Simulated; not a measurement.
## V_Ga in GaN (P6_3mc), charge 0

Aim: the structure, spin and electronic states of V_Ga in GaN (P6_3mc) with charge 0. The model is a cell of 72 host atoms with 1 Ga taken out.

Main program and level: unnamed code; plane-wave PAW DFT, r2SCAN and PBEsol; relaxation and single points of a defect supercell.

**1. The starting structure**

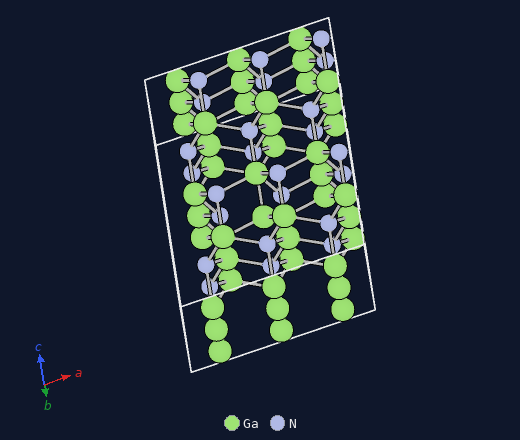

Start, viewed from a free direction; gallium green, nitrogen light blue. Some periodic images of atoms are drawn too.

The cell holds 71 atoms: 35 Ga and 36 N. Its edges and angles: a = 9.550 Å, b = 9.550 Å, c = 10.368 Å, α = 90.0°, β = 90.0°, γ = 120.0°. It derives from GaN (space group P6_3mc). Nearest the centre at fractional (0.444, 0.556, 0.500): N11 at 1.95 Å, N42 at 1.95 Å, N34 at 1.95 Å, N39 at 1.95 Å, Ga44 at 3.18 Å, Ga13 at 3.18 Å, Ga36 at 3.18 Å, Ga9 at 3.18 Å.

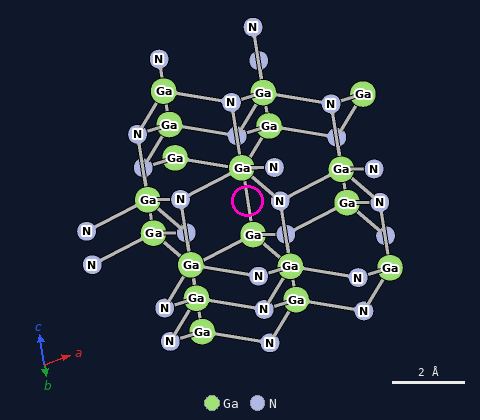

The atoms within 5 Å of the centre. A ring marks the centre wherever it is empty.

Structure file:

```xyz
71
Lattice="9.5498 0.0000 0.0000 -4.7749 8.2704 0.0000 0.0000 0.0000 10.3677" Properties=species:S:1:pos:R:3 pbc="T T T"
Ga    1.5916    0.9189    2.5873
Ga    0.0000    1.8379    5.1792
N     1.5916    0.9189    4.5405
N     0.0000    1.8379    1.9486
Ga    1.5916    0.9189    7.7711
Ga    0.0000    1.8379   10.3630
N     1.5916    0.9189    9.7243
N     0.0000    1.8379    7.1324
Ga    0.0000    3.6757    2.5873
Ga   -1.5916    4.5947    5.1792
N     0.0000    3.6757    4.5405
N    -1.5916    4.5947    1.9486
Ga    0.0000    3.6757    7.7711
Ga   -1.5916    4.5947   10.3630
N     0.0000    3.6757    9.7243
N    -1.5916    4.5947    7.1324
Ga   -1.5916    6.4325    2.5873
Ga   -3.1833    7.3515    5.1792
N    -1.5916    6.4325    4.5405
N    -3.1833    7.3515    1.9486
Ga   -1.5916    6.4325    7.7711
Ga   -3.1833    7.3515   10.3630
N    -1.5916    6.4325    9.7243
N    -3.1833    7.3515    7.1324
Ga    4.7749    0.9189    2.5873
Ga    3.1833    1.8379    5.1792
N     4.7749    0.9189    4.5405
N     3.1833    1.8379    1.9486
Ga    4.7749    0.9189    7.7711
Ga    3.1833    1.8379   10.3630
N     4.7749    0.9189    9.7243
N     3.1833    1.8379    7.1324
Ga    3.1833    3.6757    2.5873
N     3.1833    3.6757    4.5405
N     1.5916    4.5947    1.9486
Ga    3.1833    3.6757    7.7711
Ga    1.5916    4.5947   10.3630
N     3.1833    3.6757    9.7243
N     1.5916    4.5947    7.1324
Ga    1.5916    6.4325    2.5873
Ga    0.0000    7.3515    5.1792
N     1.5916    6.4325    4.5405
N     0.0000    7.3515    1.9486
Ga    1.5916    6.4325    7.7711
Ga    0.0000    7.3515   10.3630
N     1.5916    6.4325    9.7243
N     0.0000    7.3515    7.1324
Ga    7.9582    0.9189    2.5873
Ga    6.3665    1.8379    5.1792
N     7.9582    0.9189    4.5405
N     6.3665    1.8379    1.9486
Ga    7.9582    0.9189    7.7711
Ga    6.3665    1.8379   10.3630
N     7.9582    0.9189    9.7243
N     6.3665    1.8379    7.1324
Ga    6.3665    3.6757    2.5873
Ga    4.7749    4.5947    5.1792
N     6.3665    3.6757    4.5405
N     4.7749    4.5947    1.9486
Ga    6.3665    3.6757    7.7711
Ga    4.7749    4.5947   10.3630
N     6.3665    3.6757    9.7243
N     4.7749    4.5947    7.1324
Ga    4.7749    6.4325    2.5873
Ga    3.1833    7.3515    5.1792
N     4.7749    6.4325    4.5405
N     3.1833    7.3515    1.9486
Ga    4.7749    6.4325    7.7711
Ga    3.1833    7.3515   10.3630
N     4.7749    6.4325    9.7243
N     3.1833    7.3515    7.1324
```

Screening for the image-charge correction: ε∞ = (5.83, 5.83, 6.02), ε0 = (10.10, 10.10, 11.19), computed on the host (DFPT, PBEsol, on the r2SCAN cell), and a cell off the functional's own equilibrium shifts the ionic part.

The cell's shortest repeat is 9.5 Å.

Spin is on, and the cell's moment is fixed at 3 μB.

**2. Relaxing the atoms, r2SCAN**

Random displacements of about 0.05 Å break the site symmetry at the start, so that the relaxation can reach a distorted minimum if there is one. Forces are taken at one point at (¼, ¼, ¼). The moment is locked at 3 μB to get this spin state; other moments, where tried, are runs of their own.

Contents of q0_M3.relax/input.yaml:

```yaml
crystal:
  lattice:
    - [3.18327254, 0.0, 0.0]
    - [-1.59163627, 2.75679489, 0.0]
    - [0.0, 0.0, 5.18383161]
  atoms:
    - { symbol: Ga, position: [0.66666667, 0.33333333, 0.49910624] }
    - { symbol: Ga, position: [0.33333333, 0.66666667, 0.99910624] }
    - { symbol: "N", position: [0.66666667, 0.33333333, 0.87589376] }
    - { symbol: "N", position: [0.33333333, 0.66666667, 0.37589376] }
  supercell: [3, 3, 2]
  defects: [{ vacancy: 33 }]
basis:
  ecutwfc: 500
  xc_grid: 2
hamiltonian:
  xc: r2scan
  pseudopotentials: { kind: paw, paw: { folder: soft_1 } }
kpoints:
  mp_grid: { grid: [1, 1, 1], shift: [0.25, 0.25, 0.25] }
magnetization:
  spin_polarized: true
  initial_magnetization: 3
  spin_locking: { lock_magnetization: hard }
scf:
  occupations: { method: fixed }
  max_iter: 100
output:
  forces: true
  charged_corrections: { epsilon: [5.83, 5.83, 6.02], static_epsilon: [10.1, 10.1, 11.19] }
relax:
  f_tol: 0.02
  max_steps: 80
  random_displacement: { amplitude: 0.05, seed: 3555 }
checkpoint:
  write: "../q0_M3.relax.run"
  compress: false
  write_wavefunctions: true
  write_every: 100000
```

The run is started by

```sh
dft run input.yaml --threads 8 --pin off --max-ram 15073MiB --backend cpu --events-out ev --progress --plain --runs-dir out
```

Numbers of over 12 decimals in the logs are rounded to 6 here.

Output:

```text
[... repeated set-up lines and file paths are left out, and long positions are rounded to six places ...]
Warning: This run holds its total moment fixed (magnetization.spin_locking.lock_magnetization: hard) and mixes its density by anderson or broyden (scf.mixing.algorithm, typed or taken by auto). [...]
Engine: dft, aarch64-unknown-linux-gnu
Pseudopotentials: kind: paw
Pseudopotential: Ga, paw, valence charge 13, recommended cutoff 500 eV (meta_gga), soft_1/Ga.paw
Pseudopotential: N, paw, valence charge 5, recommended cutoff 500 eV (meta_gga), soft_1/N.paw
Functional definition: r2SCAN
  parameter k0 = 0.174
  parameter k1 = 0.065
  parameter a1 = 4.9479
  exchange = r2scan_x(k0 = k0, k1 = k1, a1 = a1)
  correlation = r2scan_c
Crystal: 71 atoms, lattice volume = 818.845 Å³
Basis set: ecut = 500 eV, 20899 PW (Γ), exchange–correlation on 144×144×160 points (8 copies of the dense FFT grid, shifted against one another)
Bands: 390, of which v1, the nominal top of the filled ones, is band 318 counted from 1 (317 counted from 0)
Symmetry: 1 space group operations
k-points: 1
Non-local potential: Ga, projectors of the file, l = 0: 2, l = 1: 2, l = 2: 3, l = 3: 1
Non-local potential: N, projectors of the file, l = 0: 2, l = 1: 2, l = 2: 1
PAW form: soft (Blöchl's): semilocal exchange-correlation on the pseudo side does not see the compensation charge
PAW frozen core: Ga, regenerated for the run's functional (the file was generated under x = pbe(κ = 0.804, μ = 0.219515), c = pbe(β = 0.066725))
PAW frozen core: N, regenerated for the run's functional (the file was generated under x = pbe(κ = 0.804, μ = 0.219515), c = pbe(β = 0.066725))
PAW one-centre angular grid: Ga, 590 points (default); XC on 160 Gauss nodes
PAW one-centre angular grid: N, 302 points (default); XC on 160 Gauss nodes
Initial density: superposition of atomic densities (chi_scale 0.1, normalization cell, long waves kept (reshape's long-wave potential 0.26 eV rms))
Starting moments: Σ|m| = 3 μB on 71 of 71 sites
Initial wavefunctions: pseudopotential atomic-orbital guess
Functional: x = r2scan, c = r2scan; τ floored in thin density (d = 2e-4 eV/Å³)
SCF iter   1: F=—  HF=-146566.546193 eV  |F-HF|=—  |Δ(HF+E_count)|=         —  Δρ=6.20e-2 (↑5.53e-2 ↓6.20e-2)  dr2=8.59e1  dr2_τ=2.50e0  dr2_m=1.40e0  M=3.000 μB ∫|m|=3.194 μB  β_m=1.20  ethr=3.10e-3  ⟨swp⟩=4.0  Hψ=2052  notcnv=0  defer=134
preconditioner: auto → Resta (q_TF=auto, 2.615 Å⁻¹)  ε∞=4.4  [insulator: Δε(μ)=0.735 eV  Ē_g=17.696 eV  n_scr=236 (ndim 8)  ℏωp=32.7 eV  f_vac=0.001  ε∞_Penn≈4.4]
spin=Collinear: Resta preconditioning applied to the charge; magnetization (m = ρ↑ − ρ↓) channel mixes plain (no charge-response kernel on spin).
SCF iter   2: F=—  HF=-146553.780322 eV  |F-HF|=—  |Δ(HF+E_count)|=    1.28e1  Δρ=3.71e-2 (↑3.71e-2 ↓3.61e-2)  dr2=3.13e1  dr2_τ=1.26e-1  dr2_m=1.78e-2  M=3.000 μB ∫|m|=3.519 μB  β_m=1.20  ethr=3.10e-3  ⟨swp⟩=2.5  Hψ=1488  notcnv=0  defer=138  κ⁻¹=1.0e0(r=1)
SCF iter   3: F=—  HF=-146551.483455 eV  |F-HF|=—  |Δ(HF+E_count)|=    2.30e0  Δρ=1.77e-2 (↑1.66e-2 ↓1.77e-2)  dr2=5.38e0  dr2_τ=3.22e-2  dr2_m=2.04e-2  M=3.000 μB ∫|m|=3.539 μB  β_m=1.20  ethr=3.10e-3  ⟨swp⟩=2.0  Hψ=1160  notcnv=0  defer=139  κ⁻¹=9.1e-2(r=2)
SCF iter   4: F=—  HF=-146551.501746 eV  |F-HF|=—  |Δ(HF+E_count)|=   1.83e-2  Δρ=9.56e-3 (↑9.56e-3 ↓9.23e-3)  dr2=1.65e0  dr2_τ=1.53e-2  dr2_m=4.65e-3  M=3.000 μB ∫|m|=3.472 μB  β_m=1.20  ethr=8.47e-4  ⟨swp⟩=2.0  Hψ=757  notcnv=0  defer=140  κ⁻¹=1.3e-2(r=3)
SCF iter   5: F=—  HF=-146551.406589 eV  |F-HF|=—  |Δ(HF+E_count)|=   9.52e-2  Δρ=2.61e-3 (↑2.61e-3 ↓2.37e-3)  dr2=1.30e-1  dr2_τ=1.55e-3  dr2_m=5.50e-3  M=3.000 μB ∫|m|=3.438 μB  β_m=1.20  ethr=2.60e-4  ⟨swp⟩=2.0  Hψ=1221  notcnv=0  defer=140  κ⁻¹=2.0e-3(r=4)
SCF iter   6: F=—  HF=-146551.447836 eV  |F-HF|=—  |Δ(HF+E_count)|=   4.12e-2  Δρ=2.00e-3 (↑1.79e-3 ↓2.00e-3)  dr2=6.08e-2  dr2_τ=4.65e-4  dr2_m=6.17e-4  M=3.000 μB ∫|m|=3.458 μB  β_m=1.20  ethr=2.05e-5  ⟨swp⟩=2.0  Hψ=1220  notcnv=0  defer=141  κ⁻¹=5.3e-4(r=5)
SCF iter   7: F=—  HF=-146551.477591 eV  |F-HF|=—  |Δ(HF+E_count)|=   2.98e-2  Δρ=1.13e-3 (↑1.13e-3 ↓1.06e-3)  dr2=1.94e-2  dr2_τ=1.53e-4  dr2_m=1.95e-4  M=3.000 μB ∫|m|=3.469 μB  β_m=1.20  ethr=9.57e-6  ⟨swp⟩=2.5  Hψ=1226  notcnv=0  defer=141  κ⁻¹=1.8e-4(r=6)
SCF iter   8: F=—  HF=-146551.486710 eV  |F-HF|=—  |Δ(HF+E_count)|=   9.12e-3  Δρ=6.03e-4 (↑5.21e-4 ↓6.03e-4)  dr2=5.89e-3  dr2_τ=5.42e-5  dr2_m=1.76e-4  M=3.000 μB ∫|m|=3.464 μB  β_m=1.20  ethr=3.06e-6  ⟨swp⟩=2.0  Hψ=1223  notcnv=0  defer=141  κ⁻¹=3.6e-5(r=7)
SCF iter   9: F=—  HF=-146551.488098 eV  |F-HF|=—  |Δ(HF+E_count)|=   1.39e-3  Δρ=2.82e-4 (↑2.46e-4 ↓2.82e-4)  dr2=1.54e-3  dr2_τ=9.21e-6  dr2_m=5.43e-5  M=3.000 μB ∫|m|=3.467 μB  β_m=1.20  ethr=9.28e-7  ⟨swp⟩=2.0  Hψ=1358  notcnv=0  defer=141  κ⁻¹=1.5e-5(r=8)
SCF iter  10: F=—  HF=-146551.488127 eV  |F-HF|=—  |Δ(HF+E_count)|=   2.85e-5  Δρ=1.07e-4 (↑1.07e-4 ↓1.01e-4)  dr2=2.58e-4  dr2_τ=3.86e-6  dr2_m=8.10e-6  M=3.000 μB ∫|m|=3.464 μB  β_m=1.20  ethr=2.42e-7  ⟨swp⟩=2.0  Hψ=1222  notcnv=0  defer=141  κ⁻¹=1.9e-5(r=8)
SCF iter  11: F=—  HF=-146551.488221 eV  |F-HF|=—  |Δ(HF+E_count)|=   9.41e-5  Δρ=7.17e-5 (↑5.72e-5 ↓7.17e-5)  dr2=6.60e-5  dr2_τ=1.29e-6  dr2_m=4.79e-6  M=3.000 μB ∫|m|=3.463 μB  β_m=1.20  ethr=4.06e-8  ⟨swp⟩=2.0  Hψ=1220  notcnv=0  defer=141  κ⁻¹=2.6e-5(r=8)
SCF iter  12: F=—  HF=-146551.488279 eV  |F-HF|=—  |Δ(HF+E_count)|=   5.75e-5  Δρ=5.08e-5 (↑4.39e-5 ↓5.08e-5)  dr2=3.66e-5  dr2_τ=4.45e-7  dr2_m=1.15e-6  M=3.000 μB ∫|m|=3.463 μB  β_m=1.20  ethr=1.04e-8  ⟨swp⟩=2.0  Hψ=1220  notcnv=0  defer=141  κ⁻¹=5.9e-6(r=8)
SCF iter  13: F=—  HF=-146551.488340 eV  |F-HF|=—  |Δ(HF+E_count)|=   6.16e-5  Δρ=2.71e-5 (↑2.69e-5 ↓2.71e-5)  dr2=1.12e-5  dr2_τ=1.54e-7  dr2_m=3.00e-7  M=3.000 μB ∫|m|=3.463 μB  β_m=1.20  ethr=5.76e-9  ⟨swp⟩=2.0  Hψ=1246  notcnv=0  defer=141  κ⁻¹=4.7e-5(r=8)
SCF iter  14: F=-146551.488365 eV  HF=-146551.488361 eV  |F-HF|=4.29e-6  |Δ(HF+E_count)|=   2.08e-5  Δρ=1.78e-5 (↑1.54e-5 ↓1.78e-5)  dr2=4.86e-6  dr2_τ=5.12e-8  dr2_m=1.52e-7  M=3.000 μB ∫|m|=3.463 μB  ethr=1.57e-9  ⟨swp⟩=3.5  Hψ=2059  notcnv=0
SCF 1 converged in 14 iterations: F = -146551.488365 eV  dr2 = 4.86e-6
  greatest PAW one-centre occupation: 0.995 electrons in one spin orbital (limit 2), on the Ga atom at site 56 (counted from 0), in its partial waves of l = 2
relax step   1: F+E_penalty+E_count = -146551.48836520 eV  Δ(F+E_penalty+E_count) = +0.000e0 eV  max|allowed force component| = 1.965e0 eV/Å  Δτ_max = 0.0000 Å  (14 SCF iters, dr2 threshold 1.00e-5 eV, accepted)
[...]
SCF iter   2: F=—  HF=-146553.752434 eV  |F-HF|=—  |Δ(HF+E_count)|=   5.09e-4  Δρ=1.83e-4 (↑1.06e-4 ↓1.83e-4)  dr2=8.91e-4  dr2_τ=2.52e-6  dr2_m=2.34e-5  M=3.000 μB ∫|m|=3.498 μB  β_m=1.20  ethr=1.29e-7  ⟨swp⟩=2.0  Hψ=1486  notcnv=0  defer=136  κ⁻¹=1.0e0(r=1)
SCF iter   3: F=—  HF=-146553.752373 eV  |F-HF|=—  |Δ(HF+E_count)|=   6.10e-5  Δρ=1.05e-4 (↑9.17e-5 ↓1.05e-4)  dr2=4.11e-4  dr2_τ=1.14e-6  dr2_m=1.84e-6  M=3.000 μB ∫|m|=3.498 μB  β_m=1.20  ethr=1.29e-7  ⟨swp⟩=2.0  Hψ=1213  notcnv=0  defer=135  κ⁻¹=4.4e-1(r=2)
SCF iter   4: F=—  HF=-146553.752351 eV  |F-HF|=—  |Δ(HF+E_count)|=   2.23e-5  Δρ=8.22e-5 (↑4.51e-5 ↓8.22e-5)  dr2=7.84e-5  dr2_τ=1.96e-6  dr2_m=1.14e-5  M=3.000 μB ∫|m|=3.498 μB  β_m=1.20  ethr=6.47e-8  ⟨swp⟩=2.0  Hψ=1213  notcnv=0  defer=135  κ⁻¹=1.4e-2(r=3)
SCF iter   5: F=—  HF=-146553.752870 eV  |F-HF|=—  |Δ(HF+E_count)|=   5.19e-4  Δρ=3.11e-5 (↑2.90e-5 ↓3.11e-5)  dr2=1.26e-5  dr2_τ=7.18e-8  dr2_m=1.23e-7  M=3.000 μB ∫|m|=3.498 μB  β_m=1.20  ethr=1.23e-8  ⟨swp⟩=2.0  Hψ=1248  notcnv=0  defer=135  κ⁻¹=3.3e-3(r=4)
SCF iter   6: F=—  HF=-146553.752872 eV  |F-HF|=—  |Δ(HF+E_count)|=   2.06e-6  Δρ=1.34e-5 (↑1.34e-5 ↓1.30e-5)  dr2=3.11e-6  dr2_τ=3.33e-8  dr2_m=1.20e-7  M=3.000 μB ∫|m|=3.498 μB  β_m=1.20  ethr=1.98e-9  ⟨swp⟩=2.0  Hψ=1241  notcnv=0  defer=135  κ⁻¹=1.6e-3(r=5)
SCF iter   7: F=—  HF=-146553.752873 eV  |F-HF|=—  |Δ(HF+E_count)|=   1.22e-6  Δρ=5.48e-6 (↑5.48e-6 ↓4.82e-6)  dr2=6.84e-7  dr2_τ=6.70e-9  dr2_m=8.52e-9  M=3.000 μB ∫|m|=3.498 μB  β_m=1.20  ethr=4.90e-10  ⟨swp⟩=2.0  Hψ=1213  notcnv=0  defer=135  κ⁻¹=3.4e-4(r=6)
SCF iter   8: F=—  HF=-146553.752874 eV  |F-HF|=—  |Δ(HF+E_count)|=   3.50e-7  Δρ=3.56e-6 (↑3.22e-6 ↓3.56e-6)  dr2=3.11e-7  dr2_τ=1.98e-9  dr2_m=2.91e-9  M=3.000 μB ∫|m|=3.498 μB  β_m=1.20  ethr=1.08e-10  ⟨swp⟩=2.0  Hψ=1213  notcnv=0  defer=135  κ⁻¹=5.7e-5(r=7)
SCF iter   9: F=—  HF=-146553.752874 eV  |F-HF|=—  |Δ(HF+E_count)|=   1.02e-7  Δρ=2.01e-6 (↑1.60e-6 ↓2.01e-6)  dr2=1.04e-7  dr2_τ=1.55e-9  dr2_m=5.87e-9  M=3.000 μB ∫|m|=3.498 μB  β_m=1.20  ethr=4.90e-11  ⟨swp⟩=2.0  Hψ=1248  notcnv=0  defer=135  κ⁻¹=2.9e-5(r=8)
SCF iter  10: F=-146553.752874 eV  HF=-146553.752874 eV  |F-HF|=2.33e-9  |Δ(HF+E_count)|=   2.83e-8  Δρ=1.17e-6 (↑7.42e-7 ↓1.17e-6)  dr2=2.36e-8  dr2_τ=3.80e-10  dr2_m=1.73e-9  M=3.000 μB ∫|m|=3.498 μB  ethr=1.57e-11  ⟨swp⟩=3.0  Hψ=1991  notcnv=0
SCF 6 converged in 10 iterations: F = -146553.752874 eV  dr2 = 2.36e-8
relax step   6: F+E_penalty+E_count = -146553.75287380 eV  Δ(F+E_penalty+E_count) = -2.726e-4 eV  max|allowed force component| = 1.790e-2 eV/Å  Δτ_max = 0.0033 Å  (10 SCF iters, accepted)
NSCF: frozen V_eff on 1 k-points
the band table was solved once a step of the walk had ended and its energy, with any forces and stress, was formed, with the checks that follow a solve (3003 applications of the Hamiltonian). They found nothing against the state; [...]
iter 1 solved again at ethr=3.70e-12 eV; its pass at ethr=3.10e-3 eV (dr2=2.35e-8 eV) is discarded
SCF iter   1: F=—  HF=-146553.752874 eV  |F-HF|=—  |Δ(HF+E_count)|=         —  Δρ=1.17e-6 (↑7.42e-7 ↓1.17e-6)  dr2=2.36e-8  dr2_τ=3.80e-10  dr2_m=1.73e-9  M=3.000 μB ∫|m|=3.498 μB  β_m=1.20  ethr=3.70e-12  ⟨swp⟩=2.0  Hψ=2577  notcnv=0
SCF iter   2: F=-146553.752874 eV  HF=-146553.752874 eV  |F-HF|=4.37e-10  |Δ(HF+E_count)|=   6.69e-9  Δρ=7.52e-7 (↑4.97e-7 ↓7.52e-7)  dr2=1.58e-8  dr2_τ=8.43e-11  dr2_m=3.24e-10  M=3.000 μB ∫|m|=3.498 μB  ethr=3.70e-12  ⟨swp⟩=3.0  Hψ=1706  notcnv=0
SCF 7 converged in 2 iterations: F = -146553.752874 eV  dr2 = 1.58e-8
NSCF: frozen V_eff on 1 k-points
the band table was solved once a step of the walk had ended and its energy, with any forces and stress, was formed, with the checks that follow a solve (2237 applications of the Hamiltonian). They found nothing against the state; [...]
SCF converged after 2 iterations
Stability not checked: this state was not tested for a lower state beside it, because the mixer in use, unlike msr1, does not test its closes by its own steps (another_mixer; see scf.mixing.algorithm and scf.lower_state_search)
Magnetization: 3.0000 μB (319.0000 up, 316.0000 down)
Absolute magnetization: 3.5027 μB (∫|ρ↑−ρ↓|, with the PAW one-centre terms)
Spin contamination: 0.0336 ħ² per cell (⟨S²⟩ above its minimum at these occupations)
Per-site moments (μB) at R_I (Å): [(5.089275309367865e-5, 0.801131), (0.0013293, 0.790919), (0.00049021, 0.796827), [... 68 left out ...]
Free energy (F): -146553.752874 eV
Harris-Foulkes:  -146553.752874 eV  (|F-HF|=4.37e-10)
Internal energy: -146553.752874 eV  (E = F + TS)
E sigma→0 (E₀):  -146553.752874 eV
Fermi energy:    9.158753 (↑ 8.809059, ↓ 9.158753) eV
--- Per-component energies (eV) ---
  E_band       = -725.595758
  E_kinetic    = 8536.514559
  E_local      = -51725.913285  (includes V_loc(G=0)·N_el)
  E_nonlocal   = -1817.823705
  E_hartree    = 32416.821518
  E_xc         = -4110.546460
  E_vxc        = -4979.272044  (∫ρ·V_xc dr)
  E_paw        = -75079.009133  (= ΣΔE_a)
  E_vpaw       = -15844.784394  (= ΣTr[D̂ρ^β])
  E_aug_tail   = 0.000819  (compensation charges beyond the density's cutoff)
  E_vtau       = 272.040164  (kinetic-family band-sum trace: ∫τ·v_τ [+ j·A + Jᵃ·Aᵃ] dr)
  E_ewald      = -54749.875568
  E_core_change = -23.921620  (= ΣΔE_core)
  E_smearing   = -0.000000  (= −TS)
  E_closure    = 0.000000  (closes the sum)
  Σ components = -146553.752874   (vs F -146553.752874, Δ=0.00e0)
--- Forces (eV/Å), atoms counted from 1 ---
  atom   1  Ga    -0.00043197     0.00114725     0.00126497
  atom   2  Ga     0.00277949     0.00116916    -0.00166288
  [... 6 atoms left out ...]
  atom   9  Ga    -0.00081088     0.00014193     0.00181909
  [... 1 atom left out ...]
  atom  11  N     -0.00230170    -0.00194594     0.00083294
  [... 1 atom left out ...]
  atom  13  Ga    -0.01152480    -0.00490234    -0.00023200
  [... 19 atoms left out ...]
  atom  33  Ga     0.00291072    -0.00219780     0.01803727
  atom  34  N     -0.00343556     0.00124680     0.00222134
  [... 1 atom left out ...]
  atom  36  Ga     0.00860323    -0.00573154     0.00075958
  [... 2 atoms left out ...]
  atom  39  N     -0.00072037     0.00070242     0.00653437
  atom  40  Ga    -0.00086290     0.00012984     0.00090241
  [... 1 atom left out ...]
  atom  42  N      0.00071393     0.00267047    -0.00053785
  [... 1 atom left out ...]
  atom  44  Ga    -0.00138151     0.01057971     0.00074381
  [... 27 atoms left out ...]
  max |Σ_I F_I| component: 8.51e-3 eV/Å
--- Band table (eV) ---
  k-point 0 ↑: bands = ["-7.4925", "-7.2996", "-7.2638", "-7.2019", [... 382 left out ...] "18.2826", "18.3524", "18.4326", "18.6380"]
  k-point 0 ↓: bands = ["-7.4373", "-7.2434", "-7.2011", "-7.1384", [... 382 left out ...] "18.3653", "18.4302", "18.4881", "18.6716"]
--- Relaxed structure (6 steps of the walk, 6 accepted, 0 SCFs on fresh bases) ---
  F+E_penalty+E_count = -146553.75287380 eV   max|allowed force component| = 1.790e-2 eV/Å
  atoms:
    - { symbol: Ga, position: [0.222885, 0.111329, 0.249442] }
    - { symbol: Ga, position: [0.111198, 0.219730, 0.500796] }
    [... 6 atoms left out ...]
    - { symbol: Ga, position: [0.224325, 0.445291, 0.246962] }
    [... 1 atom left out ...]
    - { symbol: N, position: [0.198445, 0.433399, 0.431333] }
    [... 1 atom left out ...]
    - { symbol: Ga, position: [0.219661, 0.442822, 0.747944] }
    [... 19 atoms left out ...]
    - { symbol: Ga, position: [0.555268, 0.445119, 0.251108] }
    - { symbol: N, position: [0.562448, 0.437859, 0.434585] }
    [... 1 atom left out ...]
    - { symbol: Ga, position: [0.557392, 0.442893, 0.747991] }
    [... 2 atoms left out ...]
    - { symbol: N, position: [0.444783, 0.555286, 0.705846] }
    - { symbol: Ga, position: [0.555187, 0.776233, 0.247132] }
    [... 1 atom left out ...]
    - { symbol: N, position: [0.566689, 0.801481, 0.431367] }
    [... 1 atom left out ...]
    - { symbol: Ga, position: [0.557417, 0.780567, 0.748206] }
    [... 27 atoms left out ...]
```

It took 4.4 min on 8 threads of Arm Neoverse V2, shared host; peak memory 4.9 GiB; 34 min of CPU time.

(Part 1 of 2 ends here.)

[Logs are printed without paths, hosts, clocks, repeated set-up lines and the standing remarks that a program may print on its own settings, such as how far it seeks lower states.]

[Hosts, paths, dates, database ids (printed as entryN), source tags and the programs' standing remarks are cut or masked in the printed files.]

[A defect's name tells the site on which it was built; relaxed atoms can leave that site.]

[For some hosts the program warned that the k-mesh of the response run may be too coarse for force constants and the static dielectric constant; such warnings are not shown here.]
